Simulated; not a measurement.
# Monolayer T-CdBr2, strain +3 %: surface electronic structure

Aim: the bands that angle-resolved photoemission would see on monolayer T-CdBr2, strain +3 %, and the vacuum level. Spin–orbit coupling is left out of the bands unless a step names it.

Program: an electronic-structure code. Level of theory: DFT, PBEsol, plane-wave PAW, scalar-relativistic; PAW set soft_1. Results are calculated unless marked as measured.

## Step 1: The structure

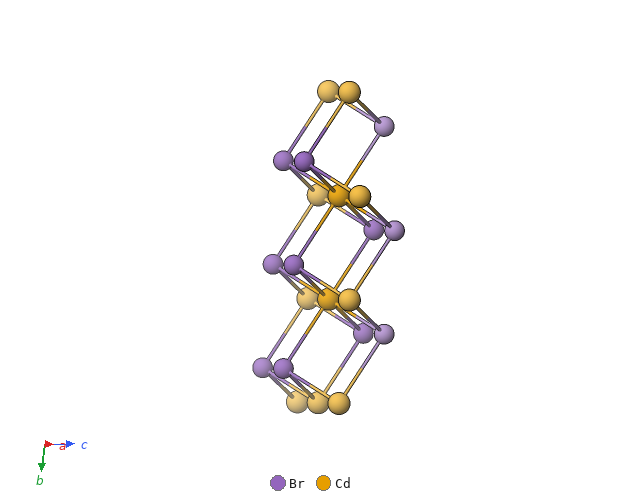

Start, viewed from the side, with the c axis across the page; bromine purple, cadmium orange. 1×2×1 cells are drawn. Some periodic images of atoms are drawn too.

The cell holds 3 atoms: 2 Br and 1 Cd. Cell: a = 4.069 Å, b = 4.069 Å, c = 18.112 Å, α = 90.0°, β = 90.0°, γ = 120.0°. It derives from CdBr2. How the cell was made: sheets cut from a layered crystal; 1 sheet; biaxial strain (%): 3. Regions: L1, 1 atom (1 Br); L2, 1 atom (1 Cd); L3, 1 atom (1 Br). Vacuum lies along c.

## Step 2: Relaxing the atoms

The cut or typed positions aren't at rest, and spectra shift with geometry, so the relaxation comes first. A dispersion term is on.

The input, input.yaml:

```yaml
crystal:
  lattice:
    - [4.0685, 0.0, 0.0]
    - [-2.03425, 3.5234243554, 0.0]
    - [0.0, 0.0, 18.1116666666]
  atoms:
    - { symbol: Br, position: [0.333333333, 0.666666667, 0.585902273] }
    - { symbol: Cd, position: [0.666666667, 0.333333333, 0.5] }
    - { symbol: Br, position: [0.0, 0.0, 0.414097727] }
kpoints:
  mp_grid: { grid: [6, 6, 1] }
scf:
  occupations: { method: fermi_dirac, width: 0.02 }
  n_extra_bands: 8
hamiltonian:
  xc: pbesol
  pseudopotentials: { kind: paw, paw: { folder: soft_1 }, xc_functional: pbe }
  dispersion: d3bj
output:
  forces: true
  write_potential: true
  volumetric_format: []
relax:
  f_tol: 0.03
  max_steps: 45
```

Started as:

```console
dft run input.yaml --threads 4 --pin off --max-ram 11264MiB --backend cpu --events-out ev --progress --plain --runs-dir out
```

Numbers of over 12 decimals in the logs are rounded to 6 here.

What it wrote:

```text
scf.n_extra_bands = 8 over 17 filled bands (N_el = 34.0): the run solves 25 bands
Engine: dft, aarch64-unknown-linux-gnu
Pseudopotentials: kind: paw
Pseudopotential: Br, paw, valence charge 7, recommended cutoff 420 eV (normal), soft_1/Br.paw
Pseudopotential: Cd, paw, valence charge 20, recommended cutoff 420 eV (normal), soft_1/Cd.paw
Functional definition: PBEsol
  exchange = pbesol_x
  correlation = pbesol_c
Crystal: 3 atoms, lattice volume = 259.632 Å³
Basis set: ecut = 420 eV, 5077 PW (Γ), exchange–correlation on 60×60×250 points (8 copies of the dense FFT grid, shifted against one another)
Bands: 25, of which v1, the nominal top of the filled ones, is band 17 counted from 1 (16 counted from 0)
Symmetry: 12 space group operations
Space group: P-3m1 (ITA 164), of the structure as read, at distance tolerance 6.4e-5 Å
k-points: 7 of 36
Non-local potential: Br, projectors of the file, l = 0: 2, l = 1: 2, l = 2: 2
Non-local potential: Cd, projectors of the file, l = 0: 3, l = 1: 2, l = 2: 2, l = 3: 1
PAW form: soft (Blöchl's): semilocal exchange-correlation on the pseudo side does not see the compensation charge
PAW frozen core: Br, regenerated for the run's functional, and the local potential with it (the file was generated under x = pbe(κ = 0.804, μ = 0.219515), c = pbe(β = 0.066725))
PAW frozen core: Cd, regenerated for the run's functional, and the local potential with it (the file was generated under x = pbe(κ = 0.804, μ = 0.219515), c = pbe(β = 0.066725))
PAW one-centre angular grid: Br, 110 points (default); XC on 64 Gauss nodes
PAW one-centre angular grid: Cd, 590 points (default); XC on 64 Gauss nodes
Initial density: superposition of atomic densities (neutral atoms: chi_scale 0, normalization atom)
Initial wavefunctions: pseudopotential atomic-orbital guess
Functional: x = pbesol(κ = 0.804, μ = 0.123457), c = pbesol(β = 0.046)
SCF iter   1: F=—  HF=-13660.571912 eV  |F-HF|=—  |Δ(HF+E_count)|=         —  Δρ=1.51e-2  dr2=1.50e0  ethr=3.10e-3  ⟨swp⟩=7.3  Hψ=936  notcnv=0
preconditioner: auto → Resta (q_TF=auto, 1.944 Å⁻¹)  ε∞=1.9  [insulator: Δε(μ)=3.553 eV  Ē_g=12.517 eV  σ=0.020 eV  W_gap=1.00  n_scr=40 (ndim 8)  ℏωp=11.8 eV  f_vac=0.645  D(μ)=0.00/eV (n_scr^D=0)  ε∞_Penn≈1.9  vacuum switching on, ρ_ref=1.1e-2 e/Å³]
SCF iter   2: F=—  HF=-13660.112708 eV  |F-HF|=—  |Δ(HF+E_count)|=   4.59e-1  Δρ=7.27e-3  dr2=1.00e-1  ethr=3.10e-3  ⟨swp⟩=3.1  Hψ=390  notcnv=0  defer=12
SCF iter   3: F=—  HF=-13660.088038 eV  |F-HF|=—  |Δ(HF+E_count)|=   2.47e-2  Δρ=3.00e-3  dr2=1.97e-2  ethr=2.95e-4  ⟨swp⟩=2.1  Hψ=343  notcnv=0  defer=18
SCF iter   4: F=—  HF=-13660.084968 eV  |F-HF|=—  |Δ(HF+E_count)|=   3.07e-3  Δρ=6.79e-4  dr2=6.77e-4  ethr=5.80e-5  ⟨swp⟩=3.1  Hψ=273  notcnv=0  defer=18
SCF iter   5: F=—  HF=-13660.085021 eV  |F-HF|=—  |Δ(HF+E_count)|=   5.36e-5  Δρ=1.00e-4  dr2=1.71e-5  ethr=6.62e-8  ⟨swp⟩=11.7  Hψ=1419  notcnv=0
SCF iter   6: F=-13660.085028 eV  HF=-13660.085028 eV  |F-HF|=3.14e-8  |Δ(HF+E_count)|=   6.68e-6  Δρ=3.23e-5  dr2=2.15e-6  ethr=5.02e-8  ⟨swp⟩=11.0  Hψ=1413  notcnv=0
SCF 1 converged in 6 iterations: F = -13660.085028 eV  dr2 = 2.15e-6
  greatest PAW one-centre occupation: 1.000 electrons in one spin orbital (limit 2), on the Cd atom at site 1 (counted from 0), in its partial waves of l = 0
relax step   1: F+E_penalty+E_count = -13660.08502807 eV  Δ(F+E_penalty+E_count) = +0.000e0 eV  max|allowed force component| = 2.954e-1 eV/Å  Δτ_max = 0.0000 Å  (6 SCF iters, dr2 threshold 2.25e-5 eV, accepted)
Initial density: handed on by an earlier stage of this run
Initial wavefunctions: those handed on with the density
iter 1 solved again at ethr=2.42e-5 eV; its pass at ethr=3.10e-3 eV (dr2=8.24e-3 eV) is discarded
SCF iter   1: F=—  HF=-13660.093107 eV  |F-HF|=—  |Δ(HF+E_count)|=         —  Δρ=1.53e-3  dr2=9.65e-3  ethr=2.42e-5  ⟨swp⟩=2.0  Hψ=828  notcnv=0  defer=15
preconditioner: auto → Resta (q_TF=auto, 1.944 Å⁻¹)  ε∞=1.8  [insulator: Δε(μ)=3.316 eV  Ē_g=13.087 eV  σ=0.020 eV  W_gap=1.00  n_scr=40 (ndim 8)  ℏωp=11.8 eV  f_vac=0.660  D(μ)=0.00/eV (n_scr^D=0)  ε∞_Penn≈1.8  vacuum switching on, ρ_ref=1.2e-2 e/Å³]
SCF iter   2: F=—  HF=-13660.090483 eV  |F-HF|=—  |Δ(HF+E_count)|=   2.62e-3  Δρ=7.19e-4  dr2=1.17e-3  ethr=2.42e-5  ⟨swp⟩=2.3  Hψ=237  notcnv=0  defer=15
SCF iter   3: F=—  HF=-13660.090182 eV  |F-HF|=—  |Δ(HF+E_count)|=   3.00e-4  Δρ=2.08e-4  dr2=1.26e-4  ethr=3.44e-6  ⟨swp⟩=2.0  Hψ=251  notcnv=0  defer=15
SCF iter   4: F=—  HF=-13660.090175 eV  |F-HF|=—  |Δ(HF+E_count)|=   7.32e-6  Δρ=5.74e-5  dr2=7.50e-6  ethr=3.70e-7  ⟨swp⟩=2.3  Hψ=239  notcnv=0  defer=15
SCF iter   5: F=-13660.090176 eV  HF=-13660.090176 eV  |F-HF|=3.17e-8  |Δ(HF+E_count)|=   1.42e-6  Δρ=2.01e-5  dr2=8.64e-7  ethr=1.60e-8  ⟨swp⟩=11.0  Hψ=1227  notcnv=0
SCF 2 converged in 5 iterations: F = -13660.090176 eV  dr2 = 8.64e-7
  Residual-converged pass: ⟨swp⟩=1.1  Hψ=204  notcnv=0  max |occ|·‖R‖ = 7.0e-9 eV (tolerance 1.0e-8 eV)  dr2=8.64e-7  dr2_onsite=1.09e-7  max |Δocc| = 0.0e0
relax step   2: F+E_penalty+E_count = -13660.09017627 eV  Δ(F+E_penalty+E_count) = -5.148e-3 eV  max|allowed force component| = 2.613e-1 eV/Å  Δτ_max = 0.1051 Å  (5 SCF iters, dr2 threshold 5.45e-6 eV, accepted)
SCF iter   1: F=—  HF=-13660.103010 eV  |F-HF|=—  |Δ(HF+E_count)|=         —  Δρ=7.38e-4  dr2=2.09e-3  ethr=6.77e-5  ⟨swp⟩=4.6  Hψ=513  notcnv=0  defer=18
preconditioner: auto → Resta (q_TF=auto, 1.944 Å⁻¹)  ε∞=1.8  [insulator: Δε(μ)=3.278 eV  Ē_g=12.975 eV  σ=0.020 eV  W_gap=1.00  n_scr=40 (ndim 8)  ℏωp=11.8 eV  f_vac=0.654  D(μ)=0.00/eV (n_scr^D=0)  ε∞_Penn≈1.8  vacuum switching on, ρ_ref=1.2e-2 e/Å³]
SCF iter   2: F=—  HF=-13660.102368 eV  |F-HF|=—  |Δ(HF+E_count)|=   6.42e-4  Δρ=3.55e-4  dr2=2.77e-4  ethr=6.13e-6  ⟨swp⟩=2.0  Hψ=262  notcnv=0  defer=18
SCF iter   3: F=—  HF=-13660.102297 eV  |F-HF|=—  |Δ(HF+E_count)|=   7.14e-5  Δρ=1.04e-4  dr2=3.51e-5  ethr=8.16e-7  ⟨swp⟩=2.0  Hψ=248  notcnv=0  defer=18
SCF iter   4: F=-13660.102292 eV  HF=-13660.102293 eV  |F-HF|=3.16e-7  |Δ(HF+E_count)|=   4.16e-6  Δρ=2.70e-5  dr2=1.73e-6  ethr=1.26e-8  ⟨swp⟩=10.0  Hψ=1287  notcnv=0
SCF 3 converged in 4 iterations: F = -13660.102292 eV  dr2 = 1.73e-6
relax step   3: F+E_penalty+E_count = -13660.10229244 eV  Δ(F+E_penalty+E_count) = -1.212e-2 eV  max|allowed force component| = 2.183e-2 eV/Å  Δτ_max = 0.0513 Å  (4 SCF iters, dr2 threshold 4.27e-6 eV, accepted)
iter 1 solved again at ethr=5.09e-9 eV; its pass at ethr=3.10e-3 eV (dr2=1.73e-6 eV) is discarded
SCF iter   1: F=—  HF=-13660.102317 eV  |F-HF|=—  |Δ(HF+E_count)|=         —  Δρ=2.70e-5  dr2=1.73e-6  ethr=5.09e-9  ⟨swp⟩=1.0  Hψ=518  notcnv=0  defer=18
preconditioner: auto → Resta (q_TF=auto, 1.944 Å⁻¹)  ε∞=1.8  [insulator: Δε(μ)=3.267 eV  Ē_g=12.989 eV  σ=0.020 eV  W_gap=1.00  n_scr=40 (ndim 8)  ℏωp=11.8 eV  f_vac=0.654  D(μ)=0.00/eV (n_scr^D=0)  ε∞_Penn≈1.8  vacuum switching on, ρ_ref=1.2e-2 e/Å³]
SCF iter   2: F=—  HF=-13660.102293 eV  |F-HF|=—  |Δ(HF+E_count)|=   2.40e-5  Δρ=1.21e-5  dr2=3.25e-7  ethr=5.09e-9  ⟨swp⟩=2.7  Hψ=289  notcnv=0  defer=18
SCF iter   3: F=-13660.102293 eV  HF=-13660.102293 eV  |F-HF|=4.48e-8  |Δ(HF+E_count)|=   1.53e-7  Δρ=5.36e-6  dr2=7.81e-8  ethr=2.94e-10  ⟨swp⟩=9.1  Hψ=1031  notcnv=0
SCF 4 converged in 3 iterations: F = -13660.102293 eV  dr2 = 7.81e-8
relax step   4: F+E_penalty+E_count = -13660.10229301 eV  Δ(F+E_penalty+E_count) = -5.641e-7 eV  max|allowed force component| = 2.166e-2 eV/Å  Δτ_max = 0.0000 Å  (3 SCF iters, accepted)
NSCF: frozen V_eff on 7 k-points
the band table was solved once a step of the walk had ended and its energy, with any forces and stress, was formed, with the checks that follow a solve (1271 applications of the Hamiltonian). They found nothing against the state; the energy, forces and stress were not computed again (output.eigenvalues in the input reference)
WARN: The output density's exchange-correlation potential varies sharply where the density is thin. Do not read a vacuum level from v_tot or v_xc, or from such a field of the output density. On a cell that repeats whose density bears no net charge and no dipole along the vacuum's axis use v_es (v_loc + v_h of the components); under efield.dipole_correction with no amplitude use v_es + v_field, which holds any externa [...]
SCF converged after 3 iterations
Free energy (F): -13660.102293 eV
Harris-Foulkes:  -13660.102293 eV  (|F-HF|=4.48e-8)
Internal energy: -13660.102293 eV  (E = F + TS)
E sigma→0 (E₀):  -13660.102293 eV
Fermi energy:    -1.899406 eV
--- Per-component energies (eV) ---
  E_band       = -824.970944
  E_kinetic    = 702.441076
  E_local      = -17998.138119  (includes V_loc(G=0)·N_el)
  E_nonlocal   = 228.701535
  E_hartree    = 8611.735435
  E_xc         = -543.767852
  E_vxc        = -411.729605  (∫ρ·V_xc dr)
  E_paw        = -8569.116265  (= ΣΔE_a)
  E_vpaw       = -569.698206  (= ΣTr[D̂ρ^β])
  E_aug_tail   = 0.000324  (compensation charges beyond the density's cutoff)
  E_ewald      = 3907.979821
  E_disp       = -0.464751  (pairwise vdW)
  E_core_change = 0.526503  (= ΣΔE_core)
  E_smearing   = -0.000000  (= −TS)
  E_closure    = -0.000000  (closes the sum)
  Σ components = -13660.102293   (vs F -13660.102293, Δ=0.00e0)
--- Forces (eV/Å), atoms counted from 1 ---
  atom   1  Br     0.00000000    -0.00000000    -0.02166186
  atom   2  Cd    -0.00000000    -0.00000000     0.00000000
  atom   3  Br     0.00000000     0.00000000     0.02166186
  max |Σ_I F_I| component: 3.70e-17 eV/Å
--- Band table (eV; the first three rows and the last of 7) ---
  k-point 0: bands = [... 13 lower, -3.9875, -3.9875, -3.5637, -3.5637, -0.2877, 1.6747, 3.5004, 3.5665, ... 4 higher]
  k-point 1: bands = [... 13 lower, -4.2632, -4.0859, -3.9609, -3.5549, 0.3722, 2.4449, 3.3849, 3.8187, ... 4 higher]
  k-point 2: bands = [... 13 lower, -4.7291, -4.6536, -3.7811, -3.5847, 0.5628, 2.6116, 4.3955, 4.5306, ... 4 higher]
  k-point 6: bands = [... 13 lower, -5.6569, -5.2437, -3.8163, -3.8163, 0.9919, 4.2161, 4.2161, 5.3303, ... 4 higher]
--- Relaxed structure (4 steps of the walk, 4 accepted, 0 SCFs on fresh bases) ---
  F+E_penalty+E_count = -13660.10229301 eV   max|allowed force component| = 2.166e-2 eV/Å
  atoms:
    - { symbol: Br, position: [0.333333, 0.666667, 0.582932] }
    - { symbol: Cd, position: [0.666667, 0.333333, 0.5] }
    - { symbol: Br, position: [2.8251875165539094e-19, 5.650375033107821e-19, 0.417068] }
```

The job ended after 2.8 s (4 threads of Arm Neoverse V1, shared host; peak memory 0.52 GiB).

Step by step:

| step | energy less that of the first step (eV) | largest force component (eV/Å) |
| --- | --- | --- |
| 1 | 0.0000 | 0.2954 |
| 2 | -0.0051 | 0.2613 |
| 3 | -0.0173 | 0.0218 |
| 4 | -0.0173 | 0.0217 |

Forces are held to the 12 operations that the run works with; a distortion that breaks them can't arise in this run.

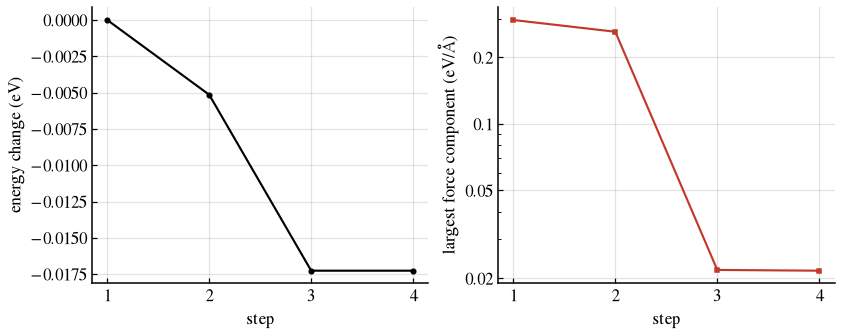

Energy and largest force along the relaxation.

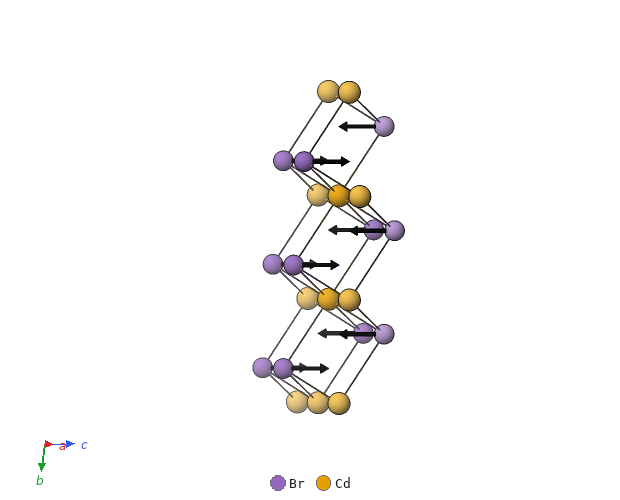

Displacements in the relaxation, exaggerated; the longest in the cell stands for 0.05 Å. 1×2×1 cells are drawn. Some periodic images of atoms are drawn too.

The atoms that moved most (Å):

```
atom     dx     dy      dz  length
 Br3  0.000  0.000   0.054   0.054
 Br1  0.000  0.000  -0.054   0.054
```

The relaxed structure:

```xyz
3
Lattice="4.0685 0.0000 0.0000 -2.0343 3.5234 0.0000 0.0000 0.0000 18.1117" Properties=species:S:1:pos:R:3
Br    0.0000    2.3489   10.5579
Cd    2.0343    1.1745    9.0558
Br    0.0000    0.0000    7.5538
```

Numbers from this step:

```yaml
free_energy: -13660.1023 eV
fermi_energy: -1.899 eV
symmetry_operations: 12
gap_on_the_k_mesh: 3.267 eV
ionisation_potential_upper_face: 7.326 eV
upper_vacuum_level_less_the_lowest_empty_level_kohn_sham_affinity: 4.059 eV
ionisation_potential_lower_face: 7.326 eV
```

The relaxation ends 5.8 meV an atom lower, with a largest force component of 0.022 eV/Å.

## Step 3: Layer-resolved bands, DOS and potential

The main run: bands along the zone's path, the projected DOS and the planar potential.

The input, input.yaml:

```yaml
crystal:
  lattice:
    - [4.0685000001, 0.0, 0.0]
    - [-2.03425, 3.5234243553, 0.0]
    - [0.0, 0.0, 18.1116666666]
  atoms:
    - { symbol: Br, position: [0.3333333333, 0.6666666667, 0.5829320105] }
    - { symbol: Cd, position: [0.6666666667, 0.3333333333, 0.5] }
    - { symbol: Br, position: [0.0, 0.0, 0.4170679895] }
kpoints:
  mp_grid: { grid: [6, 6, 1] }
scf:
  occupations: { method: fermi_dirac, width: 0.02 }
  n_extra_bands: 8
hamiltonian:
  xc: pbesol
  pseudopotentials: { kind: paw, paw: { folder: soft_1 }, xc_functional: pbe }
output:
  forces: true
  write_potential: true
  volumetric_format: []
  dos:
    projected: true
    de: 0.05
    e_range: [-30, 12]
    method: { smearing: { sigma: 0.12, scheme: gaussian } }
  eigenstates:
    kpoints:
      - [0.33333333, 0.33333333, 0.0]
      - [0.31666667, 0.31666667, 0.0]
      - [0.3, 0.3, 0.0]
      - [0.28333333, 0.28333333, 0.0]
      - [0.26666667, 0.26666667, 0.0]
      - [0.25, 0.25, 0.0]
      # [... 40 more points ...]
      - [0.36666667, 0.26666667, 0.0]
      - [0.35, 0.3, 0.0]
    e_range: [-8.0, 6.0]
    unfold:
      supercell_matrix: [[1, 0, 0], [0, 1, 0], [0, 0, 1]]
      layers:
        axis: 3
        edges: [0.196216, 0.437801, 0.466872, 0.533128, 0.562199, 0.803784]
```

What it wrote:

```text
[...]
Crystal: 3 atoms, lattice volume = 259.632 Å³
Basis set: ecut = 420 eV, 5077 PW (Γ), exchange–correlation on 60×60×250 points (8 copies of the dense FFT grid, shifted against one another)
Bands: 25, of which v1, the nominal top of the filled ones, is band 17 counted from 1 (16 counted from 0)
Symmetry: 12 space group operations
[...]
k-points: 7 of 36
[...]
SCF iter   1: F=—  HF=-13660.109352 eV  |F-HF|=—  |Δ(HF+E_count)|=         —  Δρ=1.50e-2  dr2=1.43e0  ethr=3.10e-3  ⟨swp⟩=7.7  Hψ=967  notcnv=0
[...]
SCF iter   7: F=-13659.637542 eV  HF=-13659.637542 eV  |F-HF|=3.68e-8  |Δ(HF+E_count)|=   5.97e-7  Δρ=4.05e-6  dr2=2.60e-8  ethr=2.94e-10  ⟨swp⟩=15.4  Hψ=1503  notcnv=0
SCF 1 converged in 7 iterations: F = -13659.637542 eV  dr2 = 2.60e-8
[...]
NSCF: frozen V_eff on 48 k-points
[...]
SCF converged after 7 iterations
Free energy (F): -13659.637542 eV
[...]
Internal energy: -13659.637542 eV  (E = F + TS)
E sigma→0 (E₀):  -13659.637542 eV
Fermi energy:    -1.899192 eV
[...]
--- Forces (eV/Å), atoms counted from 1 ---
  atom   1  Br    -0.00000000    -0.00000000     0.00900644
  atom   2  Cd     0.00000000     0.00000000     0.00000000
  atom   3  Br     0.00000000     0.00000000    -0.00900644
  max |Σ_I F_I| component: 1.85e-17 eV/Å
--- Band table (eV; the first three rows and the last of 7) ---
  k-point 0: bands = [... 13 lower, -3.9873, -3.9873, -3.5634, -3.5634, -0.2875, 1.6747, 3.5004, 3.5664, ... 4 higher]
  k-point 1: bands = [... 13 lower, -4.2629, -4.0857, -3.9607, -3.5547, 0.3724, 2.4450, 3.3850, 3.8186, ... 4 higher]
  k-point 2: bands = [... 13 lower, -4.7288, -4.6534, -3.7809, -3.5845, 0.5630, 2.6118, 4.3956, 4.5306, ... 4 higher]
  k-point 6: bands = [... 13 lower, -5.6567, -5.2434, -3.8161, -3.8161, 0.9922, 4.2163, 4.2163, 5.3305, ... 4 higher]
```

Run time: 3.9 s. Hardware: 4 threads; peak memory 0.53 GiB; 15 s of CPU time.

Reading the cycles: dr2 is the Hartree energy of the density residual (eV), the measure of convergence; HF is the Harris–Foulkes estimate of the energy, which meets the free energy F at convergence.

Numbers from this step:

```
free energy                                    : -13659.6375 eV
zero of energy                                 : valence-band maximum
share of occupied states in no projected shell : 0.0077 of the occupied states in the window
```

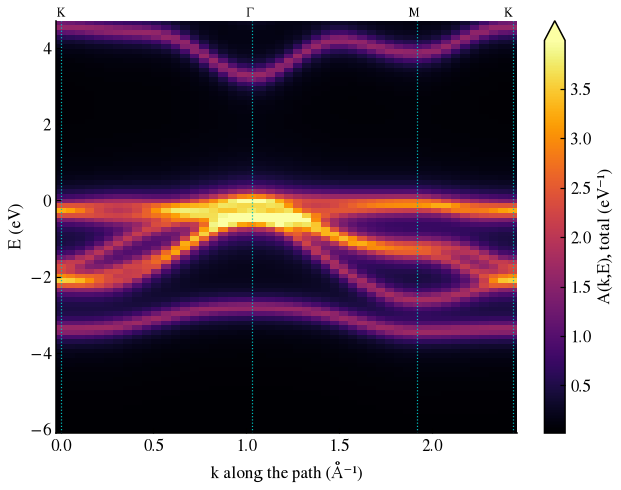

A(k,E), total over k along the path and E. Zero: valence-band maximum.

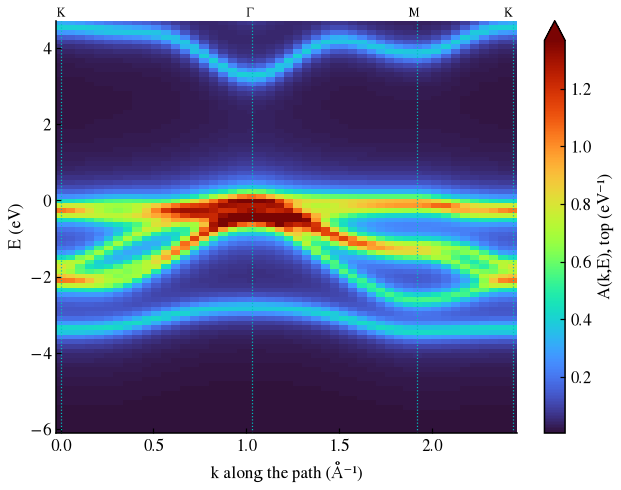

A(k,E), top over k along the path and E. Zero: valence-band maximum.

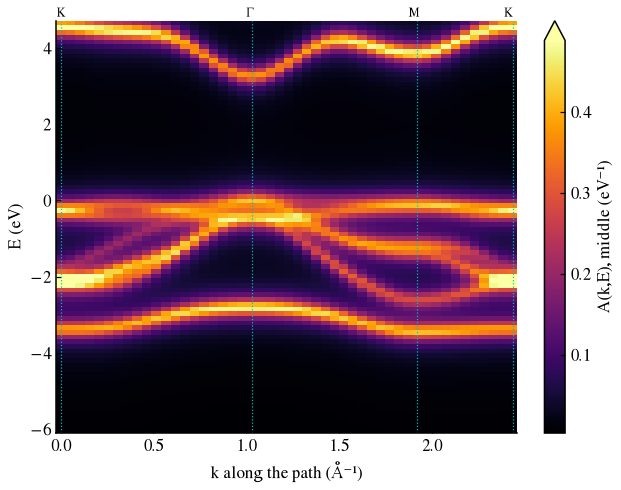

A(k,E), middle over k along the path and E. Zero: valence-band maximum.

(Continued in part 2 of 2.)

[Logs are printed without paths, hosts, clocks, repeated set-up lines and the standing remarks that a program may print on its own settings, such as how far it seeks lower states.]

[Hosts, paths, dates, database ids (printed as entryN), source tags and the programs' standing remarks are cut or masked in the printed files.]

[Maps of the electrostatic potential energy from the program leave out the sawtooth potential of an applied field or a dipole correction, so their vacuum need not be flat; work functions include it.]
